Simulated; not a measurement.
# NiCl₂: spin-wave dispersion

NiCl₂ (space group R3̄m, No. 166); a = 3.543 Å and c = 17.335 Å. Magnons computed with PBEsol with a Hubbard term (U − J = 6.0 eV on Ni, a chosen value on which the result depends), from exchange couplings between the atomic moments.

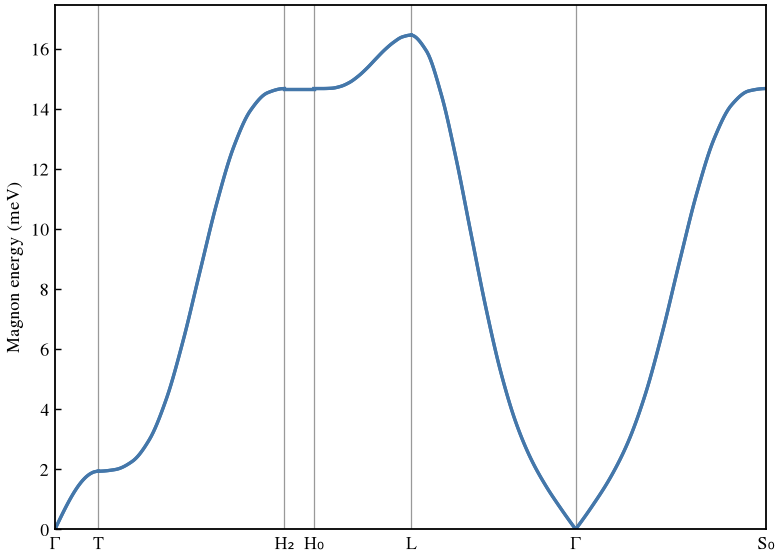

The order computed is antiferromagnetic, with moments of 1.69 μB on Ni. Of the magnetic orders that were compared for this material it has the lowest energy; the real crystal may still order differently. Two branches, one for each magnetic atom of the cell and coinciding, reach up to 16.4 meV, at L. From Γ towards T the energy starts out roughly in proportion to the wavevector, as it should in an antiferromagnet. The path runs in the Brillouin zone of the magnetic cell, which is smaller than that of the crystal. The calculation knows no magnetic anisotropy, which would open a small gap at Γ.

The run (SCF, exchange couplings and bands, from a saved state, PBEsol+U, spin-polarised, NiCl2, 6 atoms, k-mesh 5×10×10, cutoff 420 eV) took 12 min on 4 threads of Arm Neoverse V1, shared host. The earlier runs whose files it reads are not counted.
